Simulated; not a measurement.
# BHO (singlet): one geometry, many settings at distance B1–O2 = 1.097 Å

Aim: run BHO (singlet) at one geometry under a spread of methods and options, and see what each costs and gives.

Method: the settings change from run to run; program: unnamed code, Gaussian basis.

33 further runs of the same task are left out: 6 for a known fault of the program, 18 that didn't finish, 9 set aside as unsound or not needed.

### Step 1. What is computed

The geometry derives from a PBE0/def2-TZVP stationary point (not a proven minimum). One bond is set to the value named and the two fragments are kept rigid.

3 atoms, charge 0, spin multiplicity 1.

Atoms are counted from 1 here; the program's logs count them from 0.

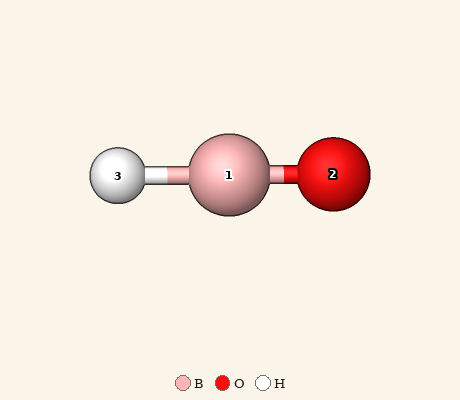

The geometry (boron pink, oxygen red, hydrogen white); atoms are numbered from 1 in the order of the file.

### Step 2. CASCI(6,5)/cc-pVDZ

in.yaml

```yaml
crystal:
  periodic: [false, false, false]
  atoms:
    - {symbol: B, position_ang: [0.000000, 0.000000, -0.025236]}
    - {symbol: O, position_ang: [0.000000, 0.000000, -1.122236]}
    - {symbol: H, position_ang: [0.000000, 0.000000, 1.147471]}
basis:
  gaussian: {orbitals: cc-pVDZ}
correlation: {active_space: {window: {electrons: 6, orbitals: 5}, fixed_orbitals: true}}
```

The run is started by

```console
> dft run in.yaml --threads 1 --pin off --events-out ev --progress --plain --max-ram 2393MiB
```

What it wrote:

```text
Functional definition: HF
  name "HF"
  cite "Fock, Z. Phys. 61, 126 (1930) doi:10.1007/BF01340294"
  parent pbe
  exchange = exact_x
  correlation = 0
302 factors; integrals over basis functions are off by at most 1.4e-3 eV
mean field evaluation 1: about -2722.1169 eV, gradient 4.0e1 eV
mean field evaluation 2: about -2722.1197 eV, gradient 4.0e1 eV
mean field evaluation 4: about -2725.3846 eV, gradient 2.0e0 eV
mean field evaluation 8: about -2725.4043 eV, gradient 7.2e-2 eV
mean field -2725.40434743 eV, -100.1567624225 hartree, gradient 1.6e-6 eV, S^2 0.000000; 0 other end points of the search recorded, 0 dependent functions left out
reference -2725.40434743 eV, -100.1567624225 hartree; 7, 7 occupied and 26, 26 virtual orbitals, 302 factors
state -2725.86616587 eV, -100.1737339374 hartree
Total energy: -2725.86616587 eV, -100.1737339374 hartree
```

It took 0.18 s on 1 thread of Intel Xeon Platinum 8259CL at 2.50GHz, shared host.

From the report: 28 determinants; active occupations 2.00, 1.98, 1.98, 0.02, 0.02.

### Step 3. BCCD/cc-pVDZ

Edit in.yaml of step 2 so:

```diff
@@ -8,2 +8,5 @@
   gaussian: {orbitals: cc-pVDZ}
-correlation: {active_space: {window: {electrons: 6, orbitals: 5}, fixed_orbitals: true}}
+magnetization: {spin_polarized: true, initial_magnetization: 0}
+hamiltonian: {xc: {name: B3LYP}}
+correlation: {method: bccd, electrons: valence}
+scf: {lower_state_search: light}
```

The command is unchanged.

What it wrote:

```text
Functional definition: B3LYP
  name "B3LYP"
  cite "Stephens, Devlin, Chabalowski & Frisch, J. Phys. Chem. 98, 11623 (1994) doi:10.1021/j100096a001"
  cite "Becke, Phys. Rev. A 38, 3098 (1988) doi:10.1103/PhysRevA.38.3098"
  cite "Lee, Yang & Parr, Phys. Rev. B 37, 785 (1988) doi:10.1103/PhysRevB.37.785"
  cite "Vosko, Wilk & Nusair, Can. J. Phys. 58, 1200 (1980) doi:10.1139/p80-159"
  parameter a0 = 0.2
  parameter ax = 0.72
  parameter ac = 0.81
  exchange = (1 - a0 - ax)*slater_x + ax*b88_x + a0*exact_x
  correlation = (1 - ac)*vwn_rpa_c + ac*lyp_c
302 factors; integrals over basis functions are off by at most 1.4e-3 eV
mean field evaluation 1: about -2735.1117 eV, gradient 3.8e1 eV
mean field evaluation 2: about -2735.1106 eV, gradient 3.8e1 eV
mean field evaluation 4: about -2739.9181 eV, gradient 5.8e0 eV
mean field evaluation 8: about -2740.0871 eV, gradient 3.0e-2 eV
mean field evaluation 16: about -2740.0871 eV, gradient 1.4e-6 eV
mean field -2740.08714186 eV, -100.6963451655 hartree, gradient 1.4e-6 eV, S^2 0.000000; 0 other end points of the search recorded, 0 dependent functions left out
2 core orbitals not correlated: weight in the atoms' cores, before any rotation towards them, 1.000 or more for the frozen orbitals, at most 0.000 for the correlated occupied ones
reference -2725.16188597 eV, -100.1478521282 hartree; 5, 5 occupied and 26, 26 virtual orbitals, 302 factors
second order -7.26868515 eV of doubles, -0.17745512 eV of singles
cycle   1  -7.14079892 eV  change    3.0e-1 eV  update   8.5e-2
cycle   2  -7.35751991 eV  change   -2.2e-1 eV  update   3.5e-2
cycle   3  -7.42234348 eV  change   -6.5e-2 eV  update   1.1e-2
cycle   4  -7.43172712 eV  change   -9.4e-3 eV  update   3.3e-3
cycle   5  -7.43140319 eV  change    3.2e-4 eV  update   8.2e-4
cycle   6  -7.43136810 eV  change    3.5e-5 eV  update   1.6e-4
cycle   7  -7.43137013 eV  change   -2.0e-6 eV  update   4.6e-5
cycle   8  -7.43137168 eV  change   -1.6e-6 eV  update   1.3e-5
cycle   9  -7.43137264 eV  change   -9.7e-7 eV  update   5.3e-6
Total energy: -2732.59325861 eV, -100.4209500357 hartree
```

Run time: 1.2 s. Hardware: 1 thread of Intel Xeon Platinum 8259CL at 2.50GHz, shared host.

From the report: ⟨S²⟩ of the determinant 0.000 (pure singlet: 0.00); correlation -7.4314 eV; largest double amplitude 0.05.

### Step 4. CCSD(T)/def2-SVP

in.yaml

```yaml
crystal:
  periodic: [false, false, false]
  atoms:
    - {symbol: B, position_ang: [0.000000, 0.000000, -0.025236]}
    - {symbol: O, position_ang: [0.000000, 0.000000, -1.122236]}
    - {symbol: H, position_ang: [0.000000, 0.000000, 1.147471]}
basis:
  gaussian: {orbitals: def2-SVP, point_charges: [{charge: 1.00, position_ang: [2.646, -0.449, 0.631]}]}
magnetization: {spin_polarized: false}
hamiltonian: {xc: {name: r2SCAN}}
correlation: {method: ccsd_t, electrons: valence}
scf: {lower_state_search: off}
```

The command is unchanged.

What it wrote:

```text
Functional definition: r2SCAN
  name "r2SCAN"
  cite "Furness, Kaplan, Ning, Perdew & Sun, J. Phys. Chem. Lett. 11, 8208 (2020) doi:10.1021/acs.jpclett.0c02405"
  cite "Furness, Kaplan, Ning, Perdew & Sun, J. Phys. Chem. Lett. 11, 9248 (2020) doi:10.1021/acs.jpclett.0c03077"
  parent r2scan
  parameter k0 = 0.174
  parameter k1 = 0.065
  parameter a1 = 4.9479
  exchange = r2scan_x(k0 = k0, k1 = k1, a1 = a1)
  correlation = r2scan_c
these checks for a lower state are left out or cut short: stability, starts, cluster_reference, orbital_swaps, neighbouring_geometries, increment
325 factors; integrals over basis functions are off by at most 1.1e-3 eV
mean field evaluation 1: about -2731.6211 eV, gradient 5.0e1 eV
mean field evaluation 2: about -2731.6237 eV, gradient 5.0e1 eV
mean field evaluation 4: about -2735.5707 eV, gradient 1.3e1 eV
mean field evaluation 8: about -2735.9997 eV, gradient 5.6e-1 eV
mean field evaluation 16: about -2736.0004 eV, gradient 2.2e-6 eV
mean field -2736.00041972 eV, -100.5461608968 hartree, gradient 2.2e-6 eV, S^2 0.000000; 0 other end points of the search recorded, 0 dependent functions left out
2 core orbitals not correlated: weight in the atoms' cores, before any rotation towards them, 1.000 or more for the frozen orbitals, at most 0.000 for the correlated occupied ones
reference -2722.64199000 eV, -100.0552476594 hartree; 5, 5 occupied and 26, 26 virtual orbitals, 325 factors
second order -7.40445135 eV of doubles, -0.18524945 eV of singles
cycle   1  -7.22411032 eV  change    3.6e-1 eV  update   8.7e-2
cycle   2  -7.46185275 eV  change   -2.4e-1 eV  update   3.0e-2
cycle   3  -7.52998176 eV  change   -6.8e-2 eV  update   9.3e-3
cycle   4  -7.52884600 eV  change    1.1e-3 eV  update   2.5e-3
cycle   5  -7.52954107 eV  change   -7.0e-4 eV  update   7.4e-4
cycle   6  -7.52976470 eV  change   -2.2e-4 eV  update   1.9e-4
cycle   7  -7.52970399 eV  change    6.1e-5 eV  update   5.9e-5
cycle   8  -7.52970849 eV  change   -4.5e-6 eV  update   2.1e-5
cycle   9  -7.52970386 eV  change    4.6e-6 eV  update   5.8e-6
perturbative correction -0.24457023 eV, -0.0089877902 hartree
Total energy: -2730.41626409 eV, -100.3409469626 hartree
Checks for a lower state left out: stability, starts, cluster_reference, orbital_swaps, neighbouring_geometries, increment
```

Run time: 1.1 s. Hardware: 1 thread of Intel Xeon Platinum 8259CL at 2.50GHz, shared host.

From the report: correlation -7.7743 eV; T1 0.009; largest double amplitude 0.05. The orbitals are Kohn-Sham ones, so correlation energy and T1 don't compare with those on Hartree-Fock orbitals.

### Step 5. HF/cc-pVDZ

in.yaml

```yaml
crystal:
  periodic: [false, false, false]
  atoms:
    - {symbol: B, position_ang: [0.000000, 0.000000, -0.025236]}
    - {symbol: O, position_ang: [0.000000, 0.000000, -1.122236]}
    - {symbol: H, position_ang: [0.000000, 0.000000, 1.147471]}
basis:
  gaussian: {orbitals: cc-pVDZ}
magnetization: {spin_polarized: true, initial_magnetization: 0}
hamiltonian: {xc: hf}
output: {forces: true, orbitals: {seedname: orbitals}}
```

The command is unchanged.

What it wrote:

```text
Functional definition: HF
  name "HF"
  cite "Fock, Z. Phys. 61, 126 (1930) doi:10.1007/BF01340294"
  parent pbe
  exchange = exact_x
  correlation = 0
302 factors; integrals over basis functions are off by at most 1.4e-3 eV
mean field evaluation 1: about -2722.1169 eV, gradient 2.8e1 eV
mean field evaluation 2: about -2722.1197 eV, gradient 2.8e1 eV
mean field evaluation 4: about -2725.3846 eV, gradient 1.4e0 eV
mean field evaluation 8: about -2725.4043 eV, gradient 5.4e-4 eV
mean field -2725.40434743 eV, -100.1567624225 hartree, gradient 1.3e-5 eV, S^2 0.000000; 0 other end points of the search recorded, 0 dependent functions left out
the calculation of the forces begins
reference -2725.40434743 eV, -100.1567624225 hartree; 7, 7 occupied and 26, 26 virtual orbitals, 302 factors
Total energy: -2725.40434743 eV, -100.1567624225 hartree
Atom 0 at     0.000000     0.000000    -0.025236 Å, force     0.000000    -0.000000    12.161497 eV/Å
Atom 1 at     0.000000     0.000000    -1.122236 Å, force    -0.000000     0.000000   -12.108224 eV/Å
Atom 2 at     0.000000     0.000000     1.147471 Å, force    -0.000000     0.000000    -0.053272 eV/Å
Dipole moment:     0.000000    -0.000000     0.536708 e Å
```

Run time: 0.3 s. Hardware: 1 thread of Intel Xeon Platinum 8259CL at 2.50GHz, shared host.

From the report: ⟨S²⟩ of the determinant 0.000 (pure singlet: 0.00).

### Step 6. BCCD on RHF/6-31++G**

in.yaml

```yaml
crystal:
  periodic: [false, false, false]
  atoms:
    - {symbol: B, position_ang: [0.000000, 0.000000, -0.025236]}
    - {symbol: O, position_ang: [0.000000, 0.000000, -1.122236]}
    - {symbol: H, position_ang: [0.000000, 0.000000, 1.147471]}
basis:
  gaussian: {orbitals: "6-31++G**"}
magnetization: {spin_polarized: false}
correlation: {method: bccd, electrons: outside_noble_gas}
```

Same command.

What it wrote:

```text
Functional definition: HF
  name "HF"
  cite "Fock, Z. Phys. 61, 126 (1930) doi:10.1007/BF01340294"
  parent pbe
  exchange = exact_x
  correlation = 0
387 factors; integrals over basis functions are off by at most 1.2e-3 eV
mean field evaluation 1: about -2721.5950 eV, gradient 4.3e1 eV
mean field evaluation 2: about -2721.6014 eV, gradient 4.3e1 eV
mean field evaluation 4: about -2725.2706 eV, gradient 2.2e0 eV
mean field evaluation 8: about -2725.2943 eV, gradient 1.0e-1 eV
mean field evaluation 16: about -2725.2854 eV, gradient 4.0e-1 eV
mean field -2725.29436182 eV, -100.1527205262 hartree, gradient 1.4e-6 eV, S^2 0.000000; 0 other end points of the search recorded, 0 dependent functions left out
2 core orbitals not correlated: weight in the atoms' cores, before any rotation towards them, 1.000 or more for the frozen orbitals, at most 0.000 for the correlated occupied ones
reference -2725.29436182 eV, -100.1527205262 hartree; 5, 5 occupied and 37, 37 virtual orbitals, 387 factors
second order -6.91357505 eV of doubles, -0.00000000 eV of singles
cycle   1  -6.87245618 eV  change    4.1e-2 eV  update   7.8e-2
cycle   2  -7.06546040 eV  change   -1.9e-1 eV  update   2.8e-2
cycle   3  -7.12941082 eV  change   -6.4e-2 eV  update   1.3e-2
cycle   4  -7.12617349 eV  change    3.2e-3 eV  update   3.2e-3
cycle   5  -7.12551685 eV  change    6.6e-4 eV  update   8.4e-4
cycle   6  -7.12599074 eV  change   -4.7e-4 eV  update   1.7e-4
cycle   7  -7.12598931 eV  change    1.4e-6 eV  update   4.8e-5
cycle   8  -7.12597115 eV  change    1.8e-5 eV  update   1.4e-5
cycle   9  -7.12597374 eV  change   -2.6e-6 eV  update   5.2e-6
Total energy: -2732.42033556 eV, -100.4145952309 hartree
```

It took 0.73 s on 1 thread of Intel Xeon Platinum 8259CL at 2.50GHz, shared host.

From the report: correlation -7.1260 eV; largest double amplitude 0.04.

### Step 7. BCCD(T) on UHF/6-31++G**

Edit in.yaml of step 6 so:

```diff
@@ -8,3 +8,3 @@
   gaussian: {orbitals: "6-31++G**"}
-magnetization: {spin_polarized: false}
-correlation: {method: bccd, electrons: outside_noble_gas}
+magnetization: {spin_polarized: true, initial_magnetization: 0}
+correlation: {method: bccd_t, electrons: valence}
```

Same command.

What it wrote:

```text
Functional definition: HF
  name "HF"
  cite "Fock, Z. Phys. 61, 126 (1930) doi:10.1007/BF01340294"
  parent pbe
  exchange = exact_x
  correlation = 0
387 factors; integrals over basis functions are off by at most 1.2e-3 eV
mean field evaluation 1: about -2721.5950 eV, gradient 3.1e1 eV
mean field evaluation 2: about -2721.6014 eV, gradient 3.1e1 eV
mean field evaluation 4: about -2725.2706 eV, gradient 1.6e0 eV
mean field evaluation 8: about -2725.2944 eV, gradient 6.1e-4 eV
mean field evaluation 16: about -2725.2936 eV, gradient 2.9e-1 eV
mean field -2725.29436182 eV, -100.1527205262 hartree, gradient 1.8e-6 eV, S^2 0.000000; 0 other end points of the search recorded, 0 dependent functions left out
2 core orbitals not correlated: weight in the atoms' cores, before any rotation towards them, 1.000 or more for the frozen orbitals, at most 0.000 for the correlated occupied ones
reference -2725.29436182 eV, -100.1527205262 hartree; 5, 5 occupied and 37, 37 virtual orbitals, 387 factors
second order -6.91357507 eV of doubles, -0.00000000 eV of singles
cycle   1  -6.87245625 eV  change    4.1e-2 eV  update   7.8e-2
cycle   2  -7.06825006 eV  change   -2.0e-1 eV  update   2.8e-2
cycle   3  -7.12775751 eV  change   -6.0e-2 eV  update   1.4e-2
cycle   4  -7.12687200 eV  change    8.9e-4 eV  update   3.3e-3
cycle   5  -7.12577338 eV  change    1.1e-3 eV  update   8.4e-4
cycle   6  -7.12596260 eV  change   -1.9e-4 eV  update   1.7e-4
cycle   7  -7.12597674 eV  change   -1.4e-5 eV  update   4.9e-5
cycle   8  -7.12597223 eV  change    4.5e-6 eV  update   1.4e-5
cycle   9  -7.12597392 eV  change   -1.7e-6 eV  update   5.3e-6
perturbative correction -0.23459296 eV, -0.0086211322 hartree
Total energy: -2732.65492870 eV, -100.4232163697 hartree
```

It took 1.5 s on 1 thread of Intel Xeon Platinum 8259CL at 2.50GHz, shared host.

From the report: ⟨S²⟩ of the determinant 0.000 (pure singlet: 0.00); correlation -7.3606 eV; largest double amplitude 0.04.

### Step 8. NEVPT4(SD)(2,5)/6-31G*

in.yaml

```yaml
crystal:
  periodic: [false, false, false]
  atoms:
    - {symbol: B, position_ang: [0.000000, 0.000000, -0.025236]}
    - {symbol: O, position_ang: [0.000000, 0.000000, -1.122236]}
    - {symbol: H, position_ang: [0.000000, 0.000000, 1.147471]}
basis:
  gaussian: {orbitals: "6-31G*"}
correlation: {method: fic_nevpt4_sd, electrons: valence, active_space: {window: {electrons: 2, orbitals: 5}}}
scf: {lower_state_search: full}
```

The command is unchanged.

What it wrote:

```text
Functional definition: HF
  name "HF"
  cite "Fock, Z. Phys. 61, 126 (1930) doi:10.1007/BF01340294"
  parent pbe
  exchange = exact_x
  correlation = 0
298 factors; integrals over basis functions are off by at most 7.0e-4 eV
mean field evaluation 1: about -2721.8796 eV, gradient 4.0e1 eV
mean field evaluation 2: about -2721.8859 eV, gradient 4.0e1 eV
mean field evaluation 4: about -2725.1345 eV, gradient 2.0e0 eV
mean field evaluation 8: about -2725.1542 eV, gradient 7.0e-2 eV
mean field -2725.15421410 eV, -100.1475701921 hartree, gradient 1.2e-6 eV, S^2 0.000000; 0 other end points of the search recorded, 0 dependent functions left out
reference -2725.15421410 eV, -100.1475701921 hartree; 7, 7 occupied and 25, 25 virtual orbitals, 298 factors
state -2725.85279691 eV, -100.1732426369 hartree
state -2725.85279691 eV, -100.1732426369 hartree; corrected -2732.19659912 eV, -100.4063730685 hartree
Total energy: -2732.19659912 eV, -100.4063730685 hartree
```

Run time: 2.2 s. Hardware: 1 thread of Intel Xeon Platinum 8259CL at 2.50GHz, shared host.

From the report: 13 determinants; active occupations 1.97, 0.03, 0.00, 0.00, 0.00.

### Step 9. CASCI(2,2)/cc-pVDZ

in.yaml

```yaml
crystal:
  periodic: [false, false, false]
  atoms:
    - {symbol: B, position_ang: [0.000000, 0.000000, -0.025236]}
    - {symbol: O, position_ang: [0.000000, 0.000000, -1.122236]}
    - {symbol: H, position_ang: [0.000000, 0.000000, 1.147471]}
basis:
  gaussian: {orbitals: cc-pVDZ}
correlation: {active_space: {window: {electrons: 2, orbitals: 2}, fixed_orbitals: true, states: [{multiplicity: 1, weights: [1, 1, 0.5]}, {multiplicity: 3, weights: [1]}], root: 0}}
output: {forces: true}
```

Launched as before.

What it wrote:

```text
Functional definition: HF
  name "HF"
  cite "Fock, Z. Phys. 61, 126 (1930) doi:10.1007/BF01340294"
  parent pbe
  exchange = exact_x
  correlation = 0
543 factors; integrals over basis functions are off by at most 2.0e-7 eV
mean field evaluation 1: about -2722.1169 eV, gradient 4.0e1 eV
mean field evaluation 2: about -2722.1197 eV, gradient 4.0e1 eV
mean field evaluation 4: about -2725.3846 eV, gradient 2.0e0 eV
mean field evaluation 8: about -2725.4044 eV, gradient 7.2e-2 eV
mean field -2725.40439059 eV, -100.1567640086 hartree, gradient 1.6e-6 eV, S^2 0.000000; 0 other end points of the search recorded, 0 dependent functions left out
reference -2725.40439059 eV, -100.1567640086 hartree; 7, 7 occupied and 26, 26 virtual orbitals, 543 factors
state -2725.51416008 eV, -100.1607979631 hartree
state -2712.91941811 eV, -99.6979497326 hartree
state -2693.77916781 eV, -98.9945585079 hartree
state -2715.46039588 eV, -99.7913289433 hartree
the calculation of the forces begins
WARN: the results are in doubt because the space or a class takes a part of the degenerate orbitals at -14.8987 eV
Total energy: -2725.51416008 eV, -100.1607979631 hartree
Atom 0 at     0.000000     0.000000    -0.025236 Å, force     0.000000    -0.000000    12.593263 eV/Å
Atom 1 at     0.000000     0.000000    -1.122236 Å, force    -0.000000     0.000000   -12.527317 eV/Å
Atom 2 at     0.000000     0.000000     1.147471 Å, force    -0.000000    -0.000000    -0.065946 eV/Å
Dipole moment:     0.000000    -0.000000     0.523080 e Å
In doubt: the space or a class takes a part of the degenerate orbitals at -14.8987 eV
```

Run time: 0.48 s. Hardware: 1 thread of Intel Xeon Platinum 8259CL at 2.50GHz, shared host.

From the report: 4 determinants; active occupations (of the averaged states) 1.14, 0.86. The program marks this result as in doubt; its last lines say why.

### Step 10. BCCD(T) on RHF/cc-pVTZ-DK

in.yaml

```yaml
crystal:
  periodic: [false, false, false]
  atoms:
    - {symbol: B, position_ang: [0.000000, 0.000000, -0.025236]}
    - {symbol: O, position_ang: [0.000000, 0.000000, -1.122236]}
    - {symbol: H, position_ang: [0.000000, 0.000000, 1.147471]}
basis:
  gaussian: {orbitals: cc-pVTZ-DK}
magnetization: {spin_polarized: false}
hamiltonian: {pseudopotentials: {relativity: none}}
correlation: {method: bccd_t, electrons: outside_noble_gas}
```

Launched as before.

What it wrote:

```text
Functional definition: HF
  name "HF"
  cite "Fock, Z. Phys. 61, 126 (1930) doi:10.1007/BF01340294"
  parent pbe
  exchange = exact_x
  correlation = 0
441 factors; integrals over basis functions are off by at most 1.3e-3 eV
mean field evaluation 1: about -2722.6780 eV, gradient 4.3e1 eV
mean field evaluation 2: about -2722.6784 eV, gradient 4.3e1 eV
mean field evaluation 4: about -2726.1097 eV, gradient 2.2e0 eV
mean field evaluation 8: about -2726.1319 eV, gradient 5.8e-5 eV
mean field evaluation 16: about -2726.1311 eV, gradient 4.3e-1 eV
mean field -2726.13187498 eV, -100.1834985671 hartree, gradient 1.4e-6 eV, S^2 0.000000; 0 other end points of the search recorded, 0 dependent functions left out
2 core orbitals not correlated: weight in the atoms' cores, before any rotation towards them, 1.000 or more for the frozen orbitals, at most 0.000 for the correlated occupied ones
reference -2726.13187498 eV, -100.1834985671 hartree; 5, 5 occupied and 67, 67 virtual orbitals, 441 factors
second order -8.69342967 eV of doubles, -0.00000000 eV of singles
cycle   1  -8.57701870 eV  change    1.2e-1 eV  update   7.4e-2
cycle   2  -8.78993762 eV  change   -2.1e-1 eV  update   2.5e-2
cycle   3  -8.85532739 eV  change   -6.5e-2 eV  update   1.3e-2
cycle   4  -8.84811032 eV  change    7.2e-3 eV  update   3.4e-3
cycle   5  -8.84616252 eV  change    1.9e-3 eV  update   9.0e-4
cycle   6  -8.84670480 eV  change   -5.4e-4 eV  update   2.1e-4
cycle   7  -8.84673523 eV  change   -3.0e-5 eV  update   5.6e-5
cycle   8  -8.84671868 eV  change    1.7e-5 eV  update   1.5e-5
cycle   9  -8.84672353 eV  change   -4.9e-6 eV  update   6.5e-6
perturbative correction -0.36774611 eV, -0.0135144204 hartree
WARN: the results are in doubt because the basis set is contracted for relativity, which is off
Total energy: -2735.34634463 eV, -100.5221240808 hartree
In doubt: the basis set is contracted for relativity, which is off
```

Run time: 2 s. Hardware: 1 thread of Intel Xeon Platinum 8259CL at 2.50GHz, shared host.

From the report: correlation -9.2145 eV; largest double amplitude 0.04. The program marks this result as in doubt; its last lines say why.

### Step 11. The runs in one table

Where basis and cores are those of an earlier RCCSDT(Q)/cc-pVDZ run (-2732.8788 eV), and the state is the same kind, the miss against it is given. † marks a result that the program doubts.

```tsv
level	correlated	functions	energy (eV)	from RCCSDT(Q) (meV)	time
CASCI(6,5)/cc-pVDZ		33	-2725.8662	7012.7	0.18 s
BCCD/cc-pVDZ (on B3LYP orbitals)	valence	33	-2732.5933	285.6	1.2 s
CCSD(T)/def2-SVP (beside a point charge, on r2SCAN orbitals)	valence	33	-2730.4163		1.1 s
HF/cc-pVDZ		33	-2725.4043	7474.5	0.3 s
BCCD on RHF/6-31++G**	outside noble gas	44	-2732.4203		0.73 s
BCCD(T) on UHF/6-31++G**	valence	44	-2732.6549		1.5 s
NEVPT4(SD)(2,5)/6-31G*	valence	32	-2732.1966		2.2 s
CASCI(2,2)/cc-pVDZ (lowest root of an average) †		33	-2725.5142		0.48 s
BCCD(T) on RHF/cc-pVTZ-DK †	outside noble gas	74	-2735.3463		2 s
```

### Step 12. Results

```
quantity                          value
    runs                              9
quickest     CASCI(6,5)/cc-pVDZ, 0.18 s
 slowest  NEVPT4(SD)(2,5)/6-31G*, 2.2 s
```

Total energies in different bases, with other cores or another treatment of relativity can't be set against each other. NEVPT4(SD)(2,5)/6-31G* took 12 times as long as CASCI(6,5)/cc-pVDZ; the jobs differ in more than the method. Hartree-Fock, CASSCF and CASCI lack dynamic correlation by design. Cores frozen from Kohn-Sham orbitals shift the total energy.
